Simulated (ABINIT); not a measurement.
# A GW chain in ABINIT: TiO2 (Imma), part 2 of 3

Wanted: ground state, empty states, screening and self-energy for TiO2 (Imma).

ABINIT 10.8.3; LDA and many-body steps on it, plane waves. Known limits of the many-body steps: not at the basis limit; coarse k mesh.

So far. Step 2 (Ground state): The gap is direct, at Γ.

**3. Bands along the symmetry lines**

Level of this step: DFT, LDA, plane waves, norm-conserving pseudopotentials (ABINIT).

Levels along a band path, at the cheap level, show where the edges lie and whether the meshes to come will hold them.

File run.abi:

```
acell 3*1.0 Angstrom
rprim 
  -2.973160000000 3.287369000000 3.287402000000
  2.973160000000 -3.287369000000 3.287402000000
  2.973160000000 3.287369000000 -3.287402000000
ntypat 2
znucl 22 8
natom 12
typat 1 1 1 1 2 2 2 2 2 2 2 2
xred 
  0.504755000000 0.754755000000 0.750000000000
  0.495245000000 0.245245000000 0.250000000000
  -0.000000000000 0.000000000000 0.500000000000
  -0.000000000000 0.500000000000 0.000000000000
  0.304919000000 0.304770000000 0.499851000000
  0.195484000000 0.250383000000 0.945101000000
  0.304919000000 0.805068000000 0.000149000000
  0.805282000000 0.250383000000 0.554899000000
  0.194718000000 0.749617000000 0.445101000000
  0.804516000000 0.749617000000 0.054899000000
  0.695081000000 0.194932000000 0.999851000000
  0.695081000000 0.695230000000 0.500149000000
pp_dirpath "pseudos"
pseudos "Ti.upf, O.upf"
ecut 38
iscf -2
irdden 1
kptopt 0
nkpt 48
kpt 
  0.00000000 0.00000000 0.00000000
  0.12500000 0.12500000 -0.12500000
  0.25000000 0.25000000 -0.25000000
  0.37500000 0.37500000 -0.37500000
  0.50000000 0.50000000 -0.50000000
  0.48862237 0.51137763 -0.48862237
  0.47724473 0.52275527 -0.47724473
  0.46586710 0.53413290 -0.46586710
  0.45448947 0.54551053 -0.45448947
  -0.45448947 0.45448947 0.45448947
  -0.34086710 0.34086710 0.34086710
  -0.22724474 0.22724474 0.22724474
  -0.11362237 0.11362237 0.11362237
  0.00000000 0.00000000 0.00000000
  0.12499874 -0.12499874 0.12499874
  0.24999749 -0.24999749 0.24999749
  0.37499624 -0.37499624 0.37499624
  0.49999498 -0.49999498 0.49999498
  0.50000502 0.49999498 -0.49999498
  0.50000376 0.49999624 -0.49999624
  0.50000251 0.49999749 -0.49999749
  0.50000126 0.49999874 -0.49999874
  0.50000000 0.50000000 -0.50000000
  0.00000000 0.00000000 0.00000000
  0.00000000 0.12500000 0.00000000
  0.00000000 0.25000000 0.00000000
  0.00000000 0.37500000 0.00000000
  0.00000000 0.50000000 0.00000000
  0.06250000 0.43750000 0.06250000
  0.12500000 0.37500000 0.12500000
  0.18750000 0.31250000 0.18750000
  0.25000000 0.25000000 0.25000000
  0.31250000 0.18750000 0.18750000
  0.37500000 0.12500000 0.12500000
  0.43750000 0.06250000 0.06250000
  0.50000000 0.00000000 0.00000000
  0.37500000 0.00000000 0.00000000
  0.25000000 0.00000000 0.00000000
  0.12500000 0.00000000 0.00000000
  0.00000000 0.00000000 0.00000000
  0.00000000 0.00000000 0.12500000
  0.00000000 0.00000000 0.25000000
  0.00000000 0.00000000 0.37500000
  0.00000000 0.00000000 0.50000000
  0.06250000 0.06250000 0.43750000
  0.12500000 0.12500000 0.37500000
  0.18750000 0.18750000 0.31250000
  0.25000000 0.25000000 0.25000000
istwfk *1
nband 63
nbdbuf 10
tolwfr 1e-07
nstep 50
prtwf 0
prtvol 0
indata_prefix "in"
outdata_prefix "out"
tmpdata_prefix "tmp"
```

On the command line:

```bash
$ OMP_NUM_THREADS=1 mpirun -n 8 abinit run.abi > log
```

Numbers of over 12 decimals in the logs are rounded to 6 here.

Log:

```text
.Version 10.8.3 of ABINIT. v10.8.2 released Aug 2026.

 Symmetries : space group C2/m (# 12); Bravais mC (1-face-center monocl.)
[... echo of the input left out ...]
== DATASET  1 ==================================================================
-   mpi_nproc: 8, omp_nthreads: 1 (-1 if OMP is not activated)

--- !DatasetInfo
iteration_state: {dtset: 1, }
dimensions: {natom: 12, nkpt: 48, mband: 63, nsppol: 1, nspinor: 1, nspden: 1, mpw: 9783, }
cutoff_energies: {ecut:  38.0, pawecutdg:  -1.0, }
electrons: {nelect:   9.60000000E+01, charge:   0.00000000E+00, occopt:   1.00000000E+00, tsmear:   1.00000000E-02, }

 Real(R)+Recip(G) space primitive vectors, cartesian coordinates (Bohr,Bohr^-1):
 R(1)= -5.6184581  6.2122271  6.2122894  G(1)=  0.0000000  0.0804864  0.0804856
 R(2)=  5.6184581 -6.2122271  6.2122894  G(2)=  0.0889924  0.0000000  0.0804856
 R(3)=  5.6184581  6.2122271 -6.2122894  G(3)=  0.0889924  0.0804864  0.0000000
 Unit cell volume ucvol=  8.6731358E+02 bohr^3
 Angles (23,13,12)=  1.14800721E+02  1.06874443E+02  1.06873590E+02 degrees

 getcut: wavevector=  0.0000  0.0000  0.0000  ngfft=  60  60  60
         ecut(hartree)=     38.000   => boxcut(ratio)=   2.07385

--- Pseudopotential description ------------------------------------------------
- Ti Generated using ONCVPSP code by D. R. Hamann
- 22.00000  12.00000  180309                  znucl, zion, pspdat
12 -1012 2 -1 1568                            pspcod,pspxc,lmax,lloc,mmax
     nproj     2     2     2
  pspatm : epsatm=   14.84363209
         --- l  ekb(1:nproj) -->
             0   11.277028    1.250396
             1    1.832338   -0.094357
             2   -5.297893   -1.508002
 pspatm: atomic psp has been read  and splines computed

- O Generated using ONCVPSP code by D. R. Hamann
-  8.00000   6.00000  201201                  znucl, zion, pspdat
12 -1012 2 -1 926                             pspcod,pspxc,lmax,lloc,mmax
     nproj     2     2     1
  pspatm : epsatm=    6.27558587
         --- l  ekb(1:nproj) -->
[...]
2   -1.033686
 pspatm: atomic psp has been read  and splines computed

--------------------------------------------------------------------------------

================================================================================
 prteigrs : about to open file out_EIG
 Non-SCF case, kpt    1 (  0.00000  0.00000  0.00000), residuals and eigenvalues=
  9.08E-08  4.41E-08  8.89E-08  6.71E-08  3.70E-08  2.78E-08  2.80E-08  3.04E-08
  3.38E-08  9.12E-08  9.54E-08  8.62E-08  9.41E-08  8.79E-08  2.66E-08  9.89E-08
  9.79E-08  8.41E-08  5.11E-08  6.69E-08  3.98E-08  9.99E-08  8.04E-08  6.94E-08
[...]
1.65E-07  1.08E-07  6.29E-08  6.25E-06  1.83E-05  1.14E-04  9.11E-05
 -1.8901E+00 -1.8895E+00 -1.8885E+00 -1.8882E+00 -1.0397E+00 -1.0395E+00
 -1.0309E+00 -1.0309E+00 -1.0262E+00 -1.0259E+00 -1.0256E+00 -1.0254E+00
[...]
--- !ResultsGS
iteration_state: {dtset: 1, }
comment   : Summary of ground state results
lattice_vectors:
- [ -5.6184581,   6.2122271,   6.2122894, ]
- [  5.6184581,  -6.2122271,   6.2122894, ]
- [  5.6184581,   6.2122271,  -6.2122894, ]
lattice_lengths: [  10.42839,   10.42839,   10.42839, ]
lattice_angles: [114.801, 106.874, 106.874, ] # degrees, (23, 13, 12)
lattice_volume:   8.6731358E+02
convergence: {deltae:  0.000E+00, res2:  0.000E+00, residm:  9.992E-08, diffor:  0.000E+00, }
etotal    :  -3.70182984E+02
entropy   :   0.00000000E+00
fermie    :   1.80004946E-01
cartesian_stress_tensor: null
pressure_GPa: null
xred      :
- [  5.0475E-01,   7.5475E-01,   7.5000E-01, Ti]
- [  4.9525E-01,   2.4525E-01,   2.5000E-01, Ti]
- [ -1.6075E-17,  -1.6075E-17,   5.0000E-01, Ti]
- [  1.6075E-17,   5.0000E-01,   4.5525E-18, Ti]
- [  3.0492E-01,   3.0477E-01,   4.9985E-01,  O]
- [  1.9548E-01,   2.5038E-01,   9.4510E-01,  O]
- [  3.0492E-01,   8.0507E-01,   1.4900E-04,  O]
[...]
- [  6.9508E-01,   1.9493E-01,   9.9985E-01,  O]
- [  6.9508E-01,   6.9523E-01,   5.0015E-01,  O]
cartesian_forces: null
force_length_stats: {min: null, max: null, mean: null, }

 Integrated electronic density in atomic spheres:
 ------------------------------------------------
 Atom  Sphere_radius  Integrated_density
[...]
================================================================================

 ----iterations are completed or convergence reached----

 Mean square residual over all n,k,spin=   63.673E-09; max=  99.918E-09
 reduced coordinates (array xred) for   12 atoms
[...]
0.695081000000      0.194932000000      0.999851000000
       0.695081000000      0.695230000000      0.500149000000

 cartesian coordinates (angstrom) at end:
    1      2.973160     1.643684     1.674964
    2      0.000000     1.643684     1.612438
    3      1.486580     1.643684    -1.643701
[...]
11      1.485694     4.931053    -0.361082
   12      1.487466     1.643684     2.926320
 length scales=  1.889726125908  1.889726125908  1.889726125908 bohr
              =  1.000000000000  1.000000000000  1.000000000000 angstroms
 prteigrs : about to open file out_EIG
 Eigenvalues (hartree) for nkpt=  48  k points:
 kpt#   1, nband= 63, wtk=  1.00000, kpt=  0.0000  0.0000  0.0000 (reduced coord)
[...]
kpt#   2, nband= 63, wtk=  1.00000, kpt=  0.1250  0.1250 -0.1250 (reduced coord)
[...]
kpt#   3, nband= 63, wtk=  1.00000, kpt=  0.2500  0.2500 -0.2500 (reduced coord)
[...]
kpt#  47, nband= 63, wtk=  1.00000, kpt=  0.1875  0.1875  0.3125 (reduced coord)
[...]
0.30753    0.30753    0.31175    0.31175    0.36446    0.36510    0.36848
 kpt#  48, nband= 63, wtk=  1.00000, kpt=  0.2500  0.2500  0.2500 (reduced coord)
[...]
0.10839    0.10839    0.10907    0.10907    0.14919    0.14919    0.14984    0.14984
   0.27060    0.27060    0.27066    0.27066    0.29283    0.29283    0.29387    0.29387
   0.30973    0.30974    0.31025    0.31026    0.36411    0.36460    0.36568

== END DATASET(S) ==============================================================
================================================================================

 -outvars: echo values of variables after computation  --------
            nband          63
             nkpt          48
          spgroup          12
 [... the other variables as echoed above ...]

 Calculation completed.
```

Run time: 2.3 min. Hardware: 8 MPI ranks of Arm Neoverse V2, shared host; peak memory 1.1 GiB; 18 min of CPU time.

Numbers from this step:

```yaml
gap: 1.779 eV
k_of_the_valence_top: 0, 0, 0
k_of_the_conduction_bottom: 0, 0, 0
least_direct_gap: 1.779 eV
```

The gap is 1.779 eV, as in the run before at this level.

Electronic bands along the path, in eV, zero at the top of the highest filled band:

```
     point  band 45  band 46  band 47  band 48  band 49  band 50  band 51  band 52
         Γ    -0.68    -0.45    -0.45     0.00     1.78     2.03     2.34     2.39
         X    -1.27    -1.27    -1.08    -1.07     1.81     1.82     2.44     2.44
        F2    -1.35    -1.35    -1.11    -1.10     1.85     1.86     2.45     2.45
jump to Σ0    -1.35    -1.35    -1.11    -1.10     1.85     1.86     2.45     2.45
         Γ    -0.68    -0.45    -0.45     0.00     1.78     2.03     2.34     2.39
        Y0    -1.27    -1.27    -1.08    -1.07     1.81     1.82     2.44     2.44
jump to U0    -1.27    -1.27    -1.08    -1.07     1.81     1.82     2.44     2.44
         X    -1.27    -1.27    -1.08    -1.07     1.81     1.82     2.44     2.44
 jump to Γ    -0.68    -0.45    -0.45     0.00     1.78     2.03     2.34     2.39
         R    -1.21    -1.21    -0.64    -0.61     2.18     2.19     2.54     2.56
         W    -0.84    -0.84    -0.82    -0.82     2.47     2.47     2.47     2.47
         S    -1.00    -1.00    -0.72    -0.72     1.81     1.82     2.41     2.42
         Γ    -0.68    -0.45    -0.45     0.00     1.78     2.03     2.34     2.39
         T    -1.21    -1.21    -0.62    -0.62     2.18     2.18     2.56     2.56
         W    -0.84    -0.84    -0.82    -0.82     2.47     2.47     2.47     2.47
```

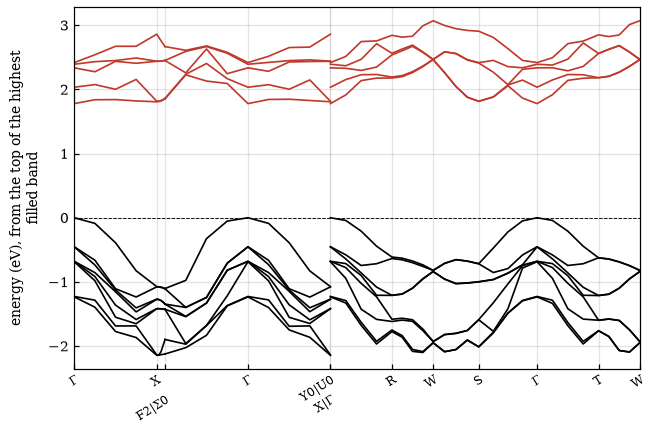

Electronic bands along the path; lines of filled and empty bands in two colours.

**4. Empty states on the mesh, 2×2×2 mesh, 273 bands**

The sums over transitions need many empty states on a uniform mesh; this step solves for them.

File run.abi:

```
acell 3*1.0 Angstrom
rprim 
  -2.973160000000 3.287369000000 3.287402000000
  2.973160000000 -3.287369000000 3.287402000000
  2.973160000000 3.287369000000 -3.287402000000
ntypat 2
znucl 22 8
natom 12
typat 1 1 1 1 2 2 2 2 2 2 2 2
xred 
  0.504755000000 0.754755000000 0.750000000000
  0.495245000000 0.245245000000 0.250000000000
  -0.000000000000 0.000000000000 0.500000000000
  -0.000000000000 0.500000000000 0.000000000000
  0.304919000000 0.304770000000 0.499851000000
  0.195484000000 0.250383000000 0.945101000000
  0.304919000000 0.805068000000 0.000149000000
  0.805282000000 0.250383000000 0.554899000000
  0.194718000000 0.749617000000 0.445101000000
  0.804516000000 0.749617000000 0.054899000000
  0.695081000000 0.194932000000 0.999851000000
  0.695081000000 0.695230000000 0.500149000000
pp_dirpath "pseudos"
pseudos "Ti.upf, O.upf"
ecut 38
ngkpt 2 2 2
nshiftk 1
shiftk 0 0 0
kptopt 1
chksymbreak 0
iscf -2
irdden 1
istwfk *1
nband 273
nbdbuf 24
tolwfr 1e-09
nstep 60
prtvol 0
indata_prefix "in"
outdata_prefix "out"
tmpdata_prefix "tmp"
```

On the command line:

```bash
$ OMP_NUM_THREADS=1 mpirun -n 5 abinit run.abi > log
```

Log:

```text
.Version 10.8.3 of ABINIT. v10.8.2 released Aug 2026.

 Symmetries : space group C2/m (# 12); Bravais mC (1-face-center monocl.)
[... echo of the input left out ...]
== DATASET  1 ==================================================================
-   mpi_nproc: 5, omp_nthreads: 1 (-1 if OMP is not activated)
-    --> not optimal distribution: autoparal keyword recommended in input file <--

--- !DatasetInfo
iteration_state: {dtset: 1, }
dimensions: {natom: 12, nkpt: 6, mband: 273, nsppol: 1, nspinor: 1, nspden: 1, mpw: 9783, }
cutoff_energies: {ecut:  38.0, pawecutdg:  -1.0, }
electrons: {nelect:   9.60000000E+01, charge:   0.00000000E+00, occopt:   1.00000000E+00, tsmear:   1.00000000E-02, }

 Real(R)+Recip(G) space primitive vectors, cartesian coordinates (Bohr,Bohr^-1):
 R(1)= -5.6184581  6.2122271  6.2122894  G(1)=  0.0000000  0.0804864  0.0804856
 R(2)=  5.6184581 -6.2122271  6.2122894  G(2)=  0.0889924  0.0000000  0.0804856
 R(3)=  5.6184581  6.2122271 -6.2122894  G(3)=  0.0889924  0.0804864  0.0000000
 Unit cell volume ucvol=  8.6731358E+02 bohr^3
 Angles (23,13,12)=  1.14800721E+02  1.06874443E+02  1.06873590E+02 degrees

 getcut: wavevector=  0.0000  0.0000  0.0000  ngfft=  60  60  60
         ecut(hartree)=     38.000   => boxcut(ratio)=   2.07385

--- Pseudopotential description ------------------------------------------------
- Ti Generated using ONCVPSP code by D. R. Hamann
- 22.00000  12.00000  180309                  znucl, zion, pspdat
12 -1012 2 -1 1568                            pspcod,pspxc,lmax,lloc,mmax
     nproj     2     2     2
  pspatm : epsatm=   14.84363209
         --- l  ekb(1:nproj) -->
             0   11.277028    1.250396
             1    1.832338   -0.094357
             2   -5.297893   -1.508002
 pspatm: atomic psp has been read  and splines computed

- O Generated using ONCVPSP code by D. R. Hamann
-  8.00000   6.00000  201201                  znucl, zion, pspdat
12 -1012 2 -1 926                             pspcod,pspxc,lmax,lloc,mmax
     nproj     2     2     1
  pspatm : epsatm=    6.27558587
         --- l  ekb(1:nproj) -->
[...]
2   -1.033686
 pspatm: atomic psp has been read  and splines computed

--------------------------------------------------------------------------------

================================================================================
 prteigrs : about to open file out_EIG
 Non-SCF case, kpt    1 (  0.00000  0.00000  0.00000), residuals and eigenvalues=
  6.04E-10  5.16E-10  5.06E-10  4.38E-10  4.93E-10  2.67E-10  3.62E-10  3.88E-10
  2.99E-10  3.12E-10  3.75E-10  3.70E-10  2.80E-10  3.22E-10  2.62E-10  2.74E-10
  3.74E-10  4.64E-10  4.30E-10  4.49E-10  5.98E-10  6.13E-10  9.26E-10  7.22E-10
[...]
2.48E-03
 -1.8901E+00 -1.8895E+00 -1.8885E+00 -1.8882E+00 -1.0397E+00 -1.0395E+00
 -1.0309E+00 -1.0309E+00 -1.0262E+00 -1.0259E+00 -1.0256E+00 -1.0254E+00
 -1.0254E+00 -1.0253E+00 -1.0242E+00 -1.0231E+00 -4.7189E-01 -4.2852E-01
[...]
2.8027E+00  2.8313E+00  2.8316E+00  2.8483E+00  2.8504E+00  2.8573E+00
  2.8660E+00  2.8661E+00  2.8871E+00  2.8875E+00  2.8934E+00  2.9010E+00
[...]
prteigrs : prtvol=0 or 1, do not print more k-points.

--- !ResultsGS
iteration_state: {dtset: 1, }
comment   : Summary of ground state results
lattice_vectors:
- [ -5.6184581,   6.2122271,   6.2122894, ]
- [  5.6184581,  -6.2122271,   6.2122894, ]
- [  5.6184581,   6.2122271,  -6.2122894, ]
lattice_lengths: [  10.42839,   10.42839,   10.42839, ]
lattice_angles: [114.801, 106.874, 106.874, ] # degrees, (23, 13, 12)
lattice_volume:   8.6731358E+02
convergence: {deltae:  0.000E+00, res2:  0.000E+00, residm:  9.992E-10, diffor:  0.000E+00, }
etotal    :  -3.70182984E+02
entropy   :   0.00000000E+00
fermie    :   1.80004946E-01
cartesian_stress_tensor: null
pressure_GPa: null
xred      :
- [  5.0475E-01,   7.5475E-01,   7.5000E-01, Ti]
- [  4.9525E-01,   2.4525E-01,   2.5000E-01, Ti]
- [ -1.6075E-17,  -1.6075E-17,   5.0000E-01, Ti]
- [  1.6075E-17,   5.0000E-01,   4.5525E-18, Ti]
- [  3.0492E-01,   3.0477E-01,   4.9985E-01,  O]
- [  1.9548E-01,   2.5038E-01,   9.4510E-01,  O]
- [  3.0492E-01,   8.0507E-01,   1.4900E-04,  O]
[...]
- [  6.9508E-01,   1.9493E-01,   9.9985E-01,  O]
- [  6.9508E-01,   6.9523E-01,   5.0015E-01,  O]
cartesian_forces: null
force_length_stats: {min: null, max: null, mean: null, }

 Integrated electronic density in atomic spheres:
 ------------------------------------------------
 Atom  Sphere_radius  Integrated_density
[...]
================================================================================

 ----iterations are completed or convergence reached----

 Mean square residual over all n,k,spin=   36.114E-11; max=  99.920E-11
 reduced coordinates (array xred) for   12 atoms
[...]
0.695081000000      0.194932000000      0.999851000000
       0.695081000000      0.695230000000      0.500149000000

 cartesian coordinates (angstrom) at end:
    1      2.973160     1.643684     1.674964
    2      0.000000     1.643684     1.612438
    3      1.486580     1.643684    -1.643701
[...]
11      1.485694     4.931053    -0.361082
   12      1.487466     1.643684     2.926320
 length scales=  1.889726125908  1.889726125908  1.889726125908 bohr
              =  1.000000000000  1.000000000000  1.000000000000 angstroms
 prteigrs : about to open file out_EIG
 Eigenvalues (hartree) for nkpt=   6  k points:
 kpt#   1, nband=273, wtk=  0.12500, kpt=  0.0000  0.0000  0.0000 (reduced coord)
[...]
2.78541    2.79095    2.80273    2.83133    2.83156    2.84833    2.85037    2.85733
   2.86599    2.86610    2.88710    2.88754    2.89343    2.90099    2.94117    2.94372
   2.95175
 prteigrs : prtvol=0 or 1, do not print more k-points.

== END DATASET(S) ==============================================================
================================================================================

 -outvars: echo values of variables after computation  --------
            nband         273
             nkpt           6
          spgroup          12
 [... the other variables as echoed above ...]

 Calculation completed.
```

The job ended after 4.1 min (5 MPI ranks; peak memory 0.66 GiB).

Numbers from this step:

```yaml
gap: 1.779 eV
k_of_the_valence_top: 0, 0, 0
k_of_the_conduction_bottom: 0, 0, 0
least_direct_gap: 1.779 eV
k_points_computed: 6
lowest_point_of_the_top_converged_band_above_the_valence_top: 68.2870 eV
```

On this mesh the gap is 1.779 eV.

[end of part 2 of 3]

[Paths, hosts, dates, memory and timing lines, banners, echoed tables and standing remarks are left out of the program output.]

[Logs are printed without paths, hosts, clocks, repeated set-up lines and the standing remarks that a program may print on its own settings, such as how far it seeks lower states.]

[Runs of the session that timed out or met a known fault of the program may be left out.]

[Hosts, paths, dates, database ids (printed as entryN), source tags and the programs' standing remarks are cut or masked in the printed files.]

[G0W0 gaps are taken among the corrected bands and points alone; a level outside them can change the order at an edge.]

[Where the unnamed code stands beside ABINIT at settings called matched, ABINIT's density can come from a denser mesh and the files from another edition; pairs whose starting gaps differed by over 0.03 eV were left out, so agreement reads better than it is.]
